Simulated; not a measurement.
# Density of states of CdCl₂

CdCl₂, tetragonal, space group P4̄m2 (No. 115), a = 4.077 Å and c = 5.347 Å. Calculated with the LDA functional (a plane-wave cutoff of 420 eV and 8 × 8 × 6 k-points); the density of states was taken on 10 × 10 × 8 k-points. The curves are smoothed (Gaussian, σ = 0.1 eV). Zero is the top of the valence band. Much of the empty weight without a curve is what the projection leaves unassigned; the run counts them as Cd 5p, though other empty shells have a part in them.

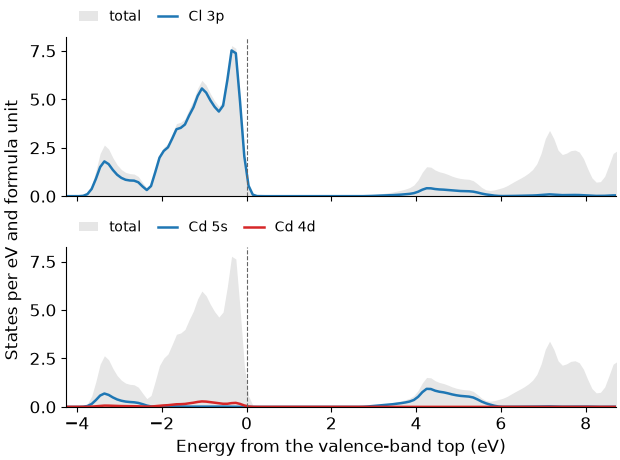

At the top of the valence band, within 1 eV of its edge, the states are almost purely Cl 3p (95 %). A gap of 2.7 eV follows; the lowest empty states (up to 1.5 eV above the edge) are mostly Cd 5s (62 %) with Cl 3p (26 %). The highest peak of filled states in the plot, at about −0.4 eV, is almost purely Cl 3p (96 %).

LDA as a rule gives too small a gap. CdCl₂ normally takes another structure (R3̄m).

Measured cost: 6.7 s on 4 threads of Intel Xeon at 2.60GHz (Ice Lake), shared host (SCF, fields at the nuclei and DOS, LDA, CdCl2, 3 atoms, k-mesh 8×8×6, cutoff 420 eV, dense mesh 10×10×8).
